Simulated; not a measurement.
## Run report: Si$_{12}$C$_{11}$, single-point calculation

- system: Si$_{12}$C$_{11}$ (slab, 23 atoms in the cell)
- method: DFT PBE, scalar-relativistic, plane waves, PAW, no spin polarisation

The structure derives from an entry of the Crystallography Open Database. It belongs to a series of runs on one base structure; here: clean surface. Figures and captions count atoms from 1; the log counts them from 0 in places.

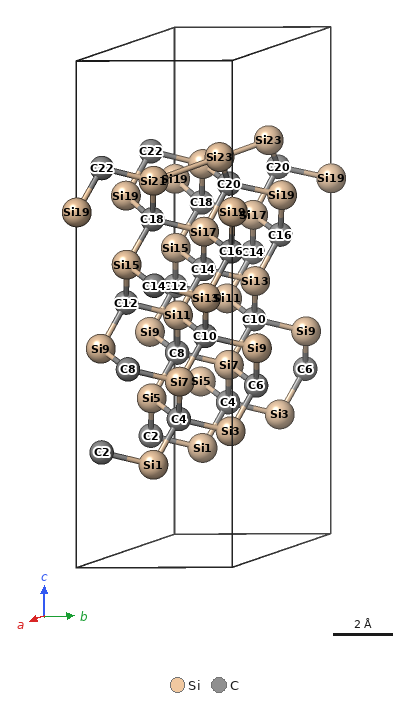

The structure as given in the input (ball-and-stick view of the 2 × 1 repeat of the cell, with the vacuum cut short, seen slightly off an axis; atoms are numbered from 1 in the order of the input). An atom can appear more than once, as a periodic image.

Input:
```yaml
crystal:
  lattice:
    - [4.348, 0.0, 0.0]
    - [-2.174, 4.86121178, 0.0]
    - [0.0, 0.0, 30.6946661219]
  atoms:
    - { symbol: Si, position: [0.7, 0.4, 0.3257895023] }
    - { symbol: C, position: [0.8, 0.1, 0.3416268211] }
    - { symbol: Si, position: [0.4, 0.8, 0.35746414] }
    - { symbol: C, position: [0.5, 0.5, 0.3733014588] }
    - { symbol: Si, position: [0.1, 0.2, 0.3891387776] }
    - { symbol: C, position: [0.2, 0.9, 0.4049760964] }
    - { symbol: Si, position: [0.8, 0.6, 0.4208134152] }
    - { symbol: C, position: [0.9, 0.3, 0.4366507247] }
    - { symbol: Si, position: [0.5, 0.0, 0.4524880435] }
    - { symbol: C, position: [0.6, 0.7, 0.4683253624] }
    - { symbol: Si, position: [0.2, 0.4, 0.4841626812] }
    - { symbol: C, position: [0.3000978564, 0.099251735, 0.5004147788] }
    - { symbol: Si, position: [0.8989293508, 0.8000591542, 0.5165378859] }
    - { symbol: C, position: [-0.0021036494, 0.4994134121, 0.5322126097] }
    - { symbol: Si, position: [0.5989766083, 0.1966997008, 0.5485193328] }
    - { symbol: C, position: [0.7032771094, 0.8986298028, 0.5649527022] }
    - { symbol: Si, position: [0.2980122458, 0.5978086034, 0.5796405148] }
    - { symbol: C, position: [0.3951771017, 0.2978211406, 0.5955859434] }
    - { symbol: Si, position: [0.0031782989, 0.0045808672, 0.6148668147] }
    - { symbol: C, position: [0.0946478886, 0.6923368196, 0.6297347454] }
    - { symbol: Si, position: [0.6872049421, 0.3972916627, 0.6441505644] }
    - { symbol: C, position: [0.773155674, 0.0927596343, 0.6603230205] }
    - { symbol: Si, position: [0.4625291598, 0.7485775454, 0.6664123391] }
basis:
  ecutwfc: 420.0
  fft_grid_basis: typed
kpoints:
  mp_grid: { grid: [15, 12, 1] }
hamiltonian:
  xc: pbe
  pseudopotentials: { kind: paw }
scf:
  occupations: { method: gaussian, width: 0.1 }
output:
  forces: true
  eigenvalues: true
  band_densities:
    - { e_range: [-2.1, -1.3] }
    - { e_range: [-1.3, -0.7] }
    - { e_range: [-0.7, -0.35] }
    - { e_range: [-0.35, 0.0] }
    - { e_range: [0.0, 0.4] }
    - { e_range: [0.4, 0.75] }
    - { e_range: [0.75, 1.35] }
    - { e_range: [1.35, 1.95] }
  band_residual_tolerance: 1.0e-05
  write_potential: true
  elf: true
  write_density: true
  volumetric_format: npy
efield:
  axis: 3
  dipole_correction: true
  ramp_width: 0.04
checkpoint:
  read: start.run
  write: ck
  compress: false
  write_wavefunctions: false
  write_every: 100000
```

Run on 4 threads of Intel Xeon (Sapphire Rapids), 32 GiB of memory available, shared host.

Run as:
```bash
dft run input.yaml --threads 4 --pin off --max-ram 8847MiB --backend cpu --events-out ev --progress --plain --runs-dir out
```

The program's output:
```
Engine: dft, x86_64-unknown-linux-gnu
Pseudopotentials: kind: paw
Pseudopotential: Si, paw, valence charge 4, recommended cutoff 420 eV (normal), Si.paw
Pseudopotential: C, paw, valence charge 4, recommended cutoff 420 eV (normal), C.paw
Functional definition: PBE
  parameter kappa = 0.804
  parameter beta = 0.06672455060314922
  exchange = pbe_x(kappa = kappa, mu = beta*pi^2/3)
  correlation = pbe_c(beta = beta)
Crystal: 23 atoms, lattice volume = 648.779 Å³
Basis set: ecut = 420 eV, 12649 PW (Γ), exchange–correlation on 60×72×432 points (8 copies of the dense FFT grid, shifted against one another)
Bands: 69, of which v1, the nominal top of the filled ones, is band 46 counted from 1 (45 counted from 0)
Symmetry: 1 space group operations
Space group: P1 (ITA 1), of the structure as read, at distance tolerance 8.7e-5 Å
k-points: 91 of 180 (time reversal used)
Non-local potential: Si, projectors of the file, l = 0: 2, l = 1: 2, l = 2: 2
Non-local potential: C, projectors of the file, l = 0: 2, l = 1: 2, l = 2: 1
PAW form: soft (Blöchl's): semilocal exchange-correlation on the pseudo side does not see the compensation charge
PAW one-centre angular grid: Si, 110 points (default); XC on 64 Gauss nodes
PAW one-centre angular grid: C, 110 points (default); XC on 64 Gauss nodes
Initial density: read from a saved state, or passed on in memory by an earlier SCF of this step, an earlier step, the calling program or the single point that the run made first
Initial wavefunctions: pseudopotential atomic-orbital guess
Functional: x = pbe(κ = 0.804, μ = 0.2195149727645171), c = pbe(β = 0.06672455060314922)
iter 1 solved again at ethr=2.36e-7 eV; its pass at ethr=3.10e-3 eV (dr2=2.17e-4 eV) is discarded
SCF iter   1: F=—  HF=-10386.385886 eV  |F-HF|=—  |Δ(HF+E_count)|=         —  Δρ=5.39e-5  dr2=2.96e-5  ethr=2.36e-7  p=0.080 e·Å  D=2.24e-2 V/Å  ΔV_dip=-0.69 eV  dr2_dipole=3.47e-7  V_vac-E_F(+/−)=4.43/5.12 eV  ⟨swp⟩=9.4  Hψ=76285  notcnv=0  defer=262
efield: sawtooth ramp at fractional position 0.9800 (handed on by an earlier solve), width 0.0400; the density the first Hamiltonian is built on has a dipole p = 0.080 e·Å; the dipole correction subtracts the counter field D = 2.24e-2 V/Å, which shifts the + side's vacuum level by -0.69 eV against the − side's; the planar-averaged density in the ramp window peaks in size at 5.6e-8 e/Å³
preconditioner: auto → LDOS  [insulator: Δε(μ)=0.163 eV  Ē_g=10.790 eV  σ=0.100 eV  W_gap=0.75  n_scr=92 (ndim 8)  ℏωp=14.0 eV  f_vac=0.552  D(μ)=0.46/eV (n_scr^D=2)  ε∞_Penn≈2.7  β→1.0]
SCF iter   2: F=—  HF=-10386.386034 eV  |F-HF|=—  |Δ(HF+E_count)|=   1.48e-4  Δρ=7.53e-5  dr2=8.02e-5  ethr=3.22e-8  p=0.080 e·Å  D=2.22e-2 V/Å  ΔV_dip=-0.68 eV  dr2_dipole=4.85e-6  V_vac-E_F(+/−)=4.44/5.12 eV  ⟨swp⟩=2.5  Hψ=11141  notcnv=0  defer=210
SCF iter   3: F=—  HF=-10386.386025 eV  |F-HF|=—  |Δ(HF+E_count)|=   8.67e-6  Δρ=1.83e-5  dr2=1.84e-5  ethr=3.22e-8  p=0.081 e·Å  D=2.26e-2 V/Å  ΔV_dip=-0.69 eV  dr2_dipole=6.82e-6  V_vac-E_F(+/−)=4.43/5.12 eV  ⟨swp⟩=2.0  Hψ=8509  notcnv=0  defer=207
SCF iter   4: F=—  HF=-10386.386023 eV  |F-HF|=—  |Δ(HF+E_count)|=   2.33e-6  Δρ=9.91e-6  dr2=4.28e-6  ethr=2.01e-8  p=0.080 e·Å  D=2.23e-2 V/Å  ΔV_dip=-0.69 eV  dr2_dipole=7.88e-7  V_vac-E_F(+/−)=4.44/5.12 eV  ⟨swp⟩=2.0  Hψ=6797  notcnv=0  defer=207
SCF iter   5: F=—  HF=-10386.386022 eV  |F-HF|=—  |Δ(HF+E_count)|=   5.84e-7  Δρ=2.81e-6  dr2=2.59e-7  ethr=4.65e-9  p=0.080 e·Å  D=2.24e-2 V/Å  ΔV_dip=-0.69 eV  dr2_dipole=6.98e-8  V_vac-E_F(+/−)=4.44/5.12 eV  ⟨swp⟩=2.2  Hψ=8303  notcnv=0  defer=207
SCF iter   6: F=-10386.386022 eV  HF=-10386.386022 eV  |F-HF|=1.90e-8  |Δ(HF+E_count)|=   2.43e-8  Δρ=1.16e-6  dr2=4.08e-8  ethr=1.09e-10  p=0.080 e·Å  D=2.24e-2 V/Å  ΔV_dip=-0.69 eV  dr2_dipole=7.44e-11  V_vac-E_F(+/−)=4.43/5.12 eV  ⟨swp⟩=48.0  Hψ=84527  notcnv=0
SCF 1 converged in 6 iterations: F = -10386.386022 eV  dr2 = 4.08e-8
  greatest PAW one-centre occupation: 0.662 electrons in one spin orbital (limit 2), on the Si atom at site 0 (counted from 0), in its partial waves of l = 0
```

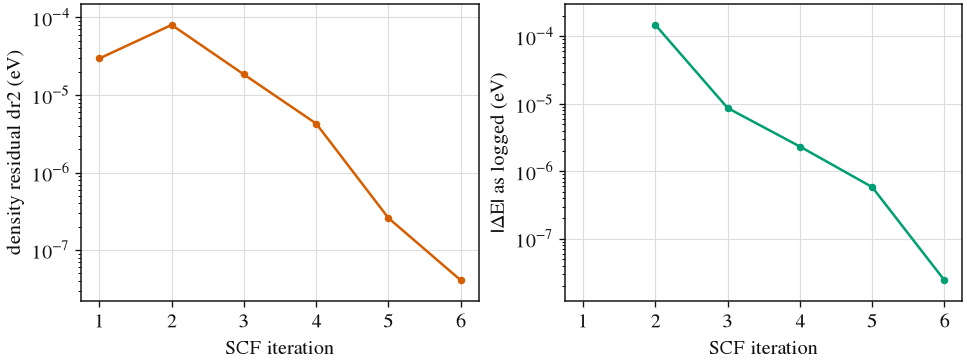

Convergence of the self-consistent field: density residual dr2 and size of the energy change against the SCF iteration. The residual comes down, with one marked jump up, by a factor of about 2.5, at step 2.

```
WARN: The output density's exchange-correlation potential varies sharply where the density is thin. Do not read a vacuum level from v_tot or v_xc, or from such a field of the output density. On a cell that repeats whose density bears no net charge and no dipole along the vacuum's axis use v_es (v_loc + v_h of the components); under efield.dipole_correction with no amplitude use v_es + v_field, which holds any external_charges[].barrier, or the levels of the report's work_function block, which leave it out; under a non-zero efield.amplitude the vacuum is tilted and has no level; on a cell that repeats and bears such a dipole with no correction it is tilted too, and efield.dipole_correction with no amplitude gives each side of its ramp a level where efield: is served; in a cell that repeats whose density bears a net charge (total_charge, or a fill off its count) it is curved and has none; of a slab under crystal.periodic whose density bears no net charge use v_es, which has a level on each side, short of where the two are joined; of another it falls or rises all the way out and has none; of a slab beside external_charges read slab_vacuum_level instead, which it has where they leave it neutral. The grid or the basis barely resolves most such structure, and the values can differ between equally converged runs; as a rule a tighter scf.convergence.dr2_threshold does not remove it. Where the density itself ripples (under the LDA too) a higher basis.ecutwfc lessens it. The files hold the spikes' plane waves up to the density's cutoff. Files: v_tot_of_output_density and the like, and their columns of v_z.tsv (output.write_potential); v_xc_of_output_density and the like, and their columns of v_comp_z.tsv (output.write_potential_components). Measured: with its Gaussian average of σ = 0.25 Å subtracted twice, the exchange-correlation potential is over 0.1 eV at 6 of the grid points where the equally averaged density (valence and model cores) is under 1e-3 e/Å³, and 0.146 eV at the most among them, at an averaged density of 1.3e-8 e/Å³. The input density's (outcome.potential() and, of a run that writes arrays, v_tot and v_xc) is over 0.1 eV, so measured, at 1 points of its own thin density, 0.105 eV at the most. See output.write_potential in the manual, Limitations
SCF converged after 6 iterations
Free energy (F): -10386.386022 eV
Harris-Foulkes:  -10386.386022 eV  (|F-HF|=1.90e-8)
Internal energy: -10386.383724 eV  (E = F + TS)
E sigma→0 (E₀):  -10386.384873 eV
Entropy (-TS):   -0.002298 eV (-0.100 meV/atom)
Fermi energy:    0.876410 eV
Dipole field:    D = 0.022412 V/Å  (p = 0.080354 e·Å, saw-weighted, corrected)
Work function:   Φ+ = 4.4341 eV   Φ− = 5.1220 eV
Levels:          The Fermi level and band energies are counted from a zero that moves with the ramp; work functions are not
--- Per-component energies (eV) ---
  E_band       = -515.747027
  E_kinetic    = 1509.821822
  E_local      = -75223.413872  (includes V_loc(G=0)·N_el)
  E_nonlocal   = 595.944927
  E_hartree    = 36969.395433
  E_xc         = -1205.299540
  E_vxc        = -1235.610670  (∫ρ·V_xc dr)
  E_paw        = -7243.343961  (= ΣΔE_a)
  E_vpaw       = -101.224335  (= ΣTr[D̂ρ^β])
  E_aug_tail   = 0.000149  (compensation charges beyond the density's cutoff)
  E_efield     = 0.000900  (sawtooth field / dipole correction)
  E_vefield    = -0.020455  (∫n·V_field dr)
  E_ewald      = 34210.510418
  E_smearing   = -0.002298  (= −TS)
  E_closure    = -0.000000  (closes the sum)
  Σ components = -10386.386022   (vs F -10386.386022, Δ=0.00e0)
--- Forces (eV/Å), atoms counted from 1 ---
  atom   1  Si     2.11315294     0.07116148     0.80421327
  atom   2  C     -1.56988293     0.15927075     0.17129420
  atom   3  Si     0.41086418     0.35847007    -0.06691986
  atom   4  C     -0.67436250    -0.21363287    -0.38430500
  atom   5  Si    -0.11260231    -0.47004903    -1.10477220
  atom   6  C     -0.34403580    -0.04981605     0.14978861
  atom   7  Si     0.20904846     0.20267834    -0.08880657
  atom   8  C     -0.09558566     0.01814406     0.16470260
  atom   9  Si     0.06226210    -0.03021759    -0.02327149
  atom  10  C     -0.04424327    -0.03392799     0.14722447
  atom  11  Si     0.04611777    -0.00933467     0.22376206
  atom  12  C      0.00118518     0.01434591     0.00308832
  atom  13  Si    -0.00789269     0.00936383     0.00807418
  atom  14  C     -0.00947193    -0.01256797     0.00681468
  atom  15  Si     0.00140574    -0.01763094    -0.01647684
  atom  16  C     -0.00198413     0.01414761    -0.00227956
  atom  17  Si     0.00009561     0.02780279     0.00951330
  atom  18  C     -0.00547162     0.00216849     0.03327630
  atom  19  Si    -0.01938521    -0.03556544     0.00677460
  atom  20  C      0.01618263     0.00379501     0.00651271
  atom  21  Si     0.02917178    -0.00622159     0.01798634
  atom  22  C     -0.00105817     0.02397966    -0.03469854
  atom  23  Si    -0.00348275    -0.02637867    -0.03156452
  max |Σ_I F_I| component: 6.90e-5 eV/Å
--- Band table (eV; the first three rows and the last of 91) ---
  k-point 0: bands = ["-15.2309", "-14.6093", "-13.5914", "-12.2862", "-11.0180", "-10.8489", "-10.8035", "-10.5548", "-10.5183", "-10.1301", "-9.9026", "-7.4815", "-7.0908", "-7.0127", "-6.9937", "-6.8994", "-6.7437", "-6.3192", "-6.1221", "-5.5534", "-5.4150", "-5.2549", "-5.0013", "-4.8384", "-4.5693", "-4.4970", "-3.9484", "-3.7990", "-3.7451", "-3.5928", "-3.4627", "-3.4150", "-3.1508", "-2.8374", "-2.5636", "-2.2090", "-2.1708", "-1.9386", "-1.4006", "-1.1702", "-0.6924", "-0.5403", "-0.2655", "-0.0536", "0.0698", "0.5047", "1.0376", "1.3667", "2.3062", "3.3904", "3.8791", "4.2036", "4.4228", "4.7159", "4.8641", "4.9786", "5.1290", "5.3134", "5.4667", "5.7172", "5.7918", "6.1122", "6.2836", "6.4263", "6.5346", "6.6710", "6.8916", "7.0279", "7.1332"]
  k-point 1: bands = ["-15.1947", "-14.5738", "-13.5578", "-12.2584", "-11.3518", "-11.0356", "-10.8059", "-10.4925", "-10.4438", "-10.1409", "-9.9006", "-7.4054", "-7.1570", "-7.0988", "-6.9218", "-6.8009", "-6.6985", "-6.2978", "-6.0768", "-5.5063", "-5.3313", "-5.2252", "-4.9031", "-4.8180", "-4.6173", "-4.3136", "-3.9985", "-3.8326", "-3.7045", "-3.6508", "-3.5648", "-3.1728", "-3.0770", "-2.9103", "-2.5705", "-2.2104", "-2.0791", "-1.9065", "-1.5453", "-1.0848", "-0.7865", "-0.5624", "-0.3333", "-0.0732", "0.0503", "0.4953", "1.0792", "1.3789", "2.3570", "3.3691", "3.7692", "3.9957", "4.4056", "4.5573", "4.8003", "4.8855", "5.1463", "5.2129", "5.5174", "5.7368", "5.8602", "6.0687", "6.2676", "6.4728", "6.6082", "6.7020", "6.9209", "6.9637", "7.0673"]
  k-point 2: bands = ["-15.0863", "-14.4680", "-13.4576", "-12.1852", "-11.8900", "-11.4276", "-10.8605", "-10.6843", "-10.3284", "-10.1174", "-9.9339", "-7.3192", "-7.2536", "-7.0960", "-6.9783", "-6.6929", "-6.4351", "-6.2254", "-5.8765", "-5.3603", "-5.2632", "-4.9561", "-4.9068", "-4.6269", "-4.3815", "-4.1643", "-4.0252", "-3.9645", "-3.7604", "-3.5408", "-3.4308", "-3.1357", "-2.9684", "-2.8080", "-2.5271", "-2.2180", "-2.0358", "-1.9197", "-1.5993", "-1.0721", "-1.0146", "-0.7025", "-0.4066", "-0.1738", "0.0033", "0.4501", "1.1890", "1.4119", "2.4999", "3.2393", "3.3999", "3.6481", "4.0202", "4.4710", "4.6207", "4.8594", "5.1205", "5.1820", "5.5879", "5.6381", "5.8911", "6.0068", "6.2172", "6.2955", "6.4304", "6.6426", "6.7726", "6.8539", "7.0714"]
  k-point 90: bands = ["-13.7371", "-13.1806", "-12.8794", "-12.3846", "-12.3278", "-11.8436", "-11.7531", "-11.4786", "-11.1952", "-10.8448", "-10.4816", "-8.2853", "-7.9812", "-7.6678", "-7.3610", "-7.1165", "-6.7566", "-6.5882", "-6.2509", "-5.8558", "-5.5571", "-5.1391", "-4.7041", "-4.3448", "-4.2408", "-3.9187", "-3.6040", "-3.4128", "-3.1886", "-2.9578", "-2.6891", "-2.2523", "-2.1568", "-2.0384", "-1.8896", "-1.7615", "-1.5396", "-1.5087", "-1.4060", "-1.2992", "-1.2192", "-1.2029", "-0.7110", "-0.1063", "0.2067", "0.6184", "1.1677", "1.7357", "3.6787", "4.1828", "4.6697", "5.0215", "5.1442", "5.2508", "5.5488", "5.6670", "5.7514", "5.8065", "6.0193", "6.1734", "6.3553", "6.6041", "6.8256", "6.9935", "7.1047", "7.2055", "7.2835", "7.3863", "7.4977"]
--- Band densities, each state counted as filled ---
  window                                       electrons  max residual (eV)  cut levels
  e_range: [-2.1, -1.3]                         5.088889             2.5e-9           0
  e_range: [-1.3, -0.7]                         3.888889             3.5e-9           0
  e_range: [-0.7, -0.35]                        1.611111             3.5e-9           0
  e_range: [-0.35, 0]                           0.711111             3.6e-9           0
  e_range: [0, 0.4]                             1.555556             3.5e-6           0
  e_range: [0.4, 0.75]                          1.533333             3.5e-6           0
  e_range: [0.75, 1.35]                         1.033333             2.5e-6           0
  e_range: [1.35, 1.95]                         1.255556             2.5e-6           0
```

File band_densities.tsv:
```
# window	n_electrons	max_residual_ev	n_cut_levels
# fermi_ev = 0.876410
# range_zeros_ev = 0.876410
# range_zeros_ev: from where a range's energies are measured, in spin up and in spin down where the run solves two channels
e_range_-2.1_-1.3	5.088889	2.452e-9	0
e_range_-1.3_-0.7	3.888889	3.493e-9	0
e_range_-0.7_-0.35	1.611111	3.460e-9	0
e_range_-0.35_0	0.711111	3.649e-9	0
e_range_0_0.4	1.555556	3.465e-6	0
e_range_0.4_0.75	1.533333	3.534e-6	0
e_range_0.75_1.35	1.033333	2.465e-6	0
e_range_1.35_1.95	1.255556	2.531e-6	0
```

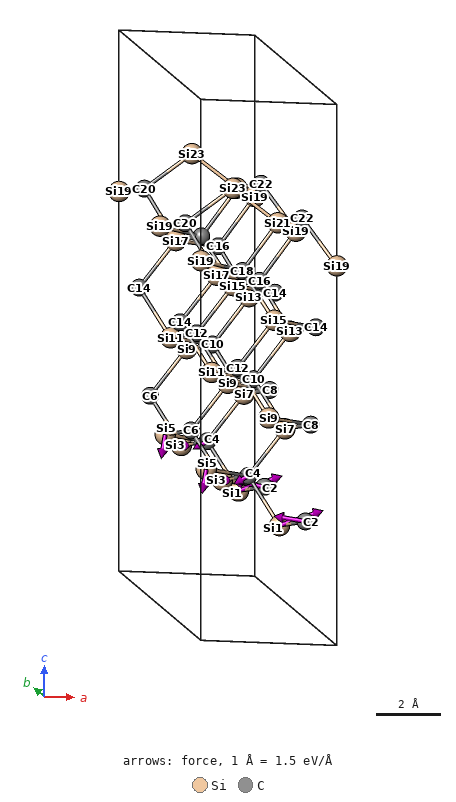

Forces on the atoms as pink arrows (ball-and-stick view of the 1 × 2 repeat of the cell, with the vacuum cut short, seen slightly off an axis; atoms are numbered from 1 in the order of the input); the smallest are left out. The largest act on Si1 (2.26 eV/Å); C2 (1.59 eV/Å); Si5 (1.21 eV/Å); C4 (0.81 eV/Å). The geometry is not a stationary point of this energy.

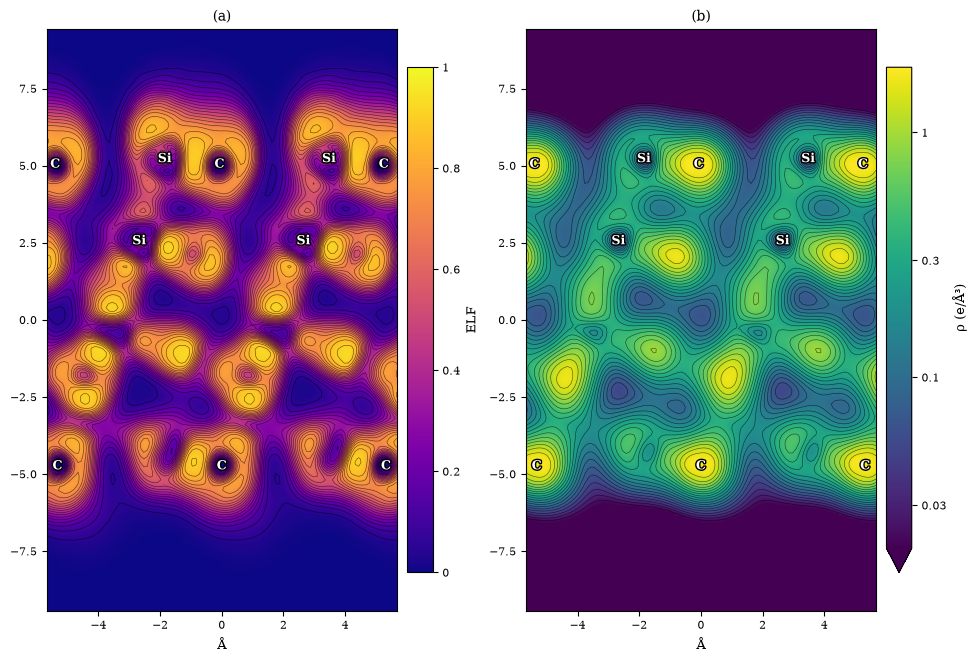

(a) electron localisation function; (b) valence charge density (pseudo) on the (11̄0) plane of the calculation cell, a cut from vacuum to vacuum. Si–C (1.79 Å): ρ is about 1 e/Å³ halfway; the ELF peaks at about 0.90 between the atoms (a covalent bond). The density dies away to nearly zero in the vacuum. The fields are those of the smooth PAW valence density.

Summary:

- outcome: converged
- electrons treated: 92
- free energy: −10386.3860 eV
- work function, top face: 4.43 eV
- work function, bottom face: 5.12 eV
- Fermi energy: 0.876 eV
- gap on the k-point mesh: 0.16 eV
- work function (upper face): 4.43 eV
- largest force (length of the vector): 2.262 eV/Å
- wall time: 2.8 min (CPU time 11 min)
- peak memory: 3.2 GiB

Remarks:

Notes on the run: the exchange-correlation potential is rough where the density is thin.
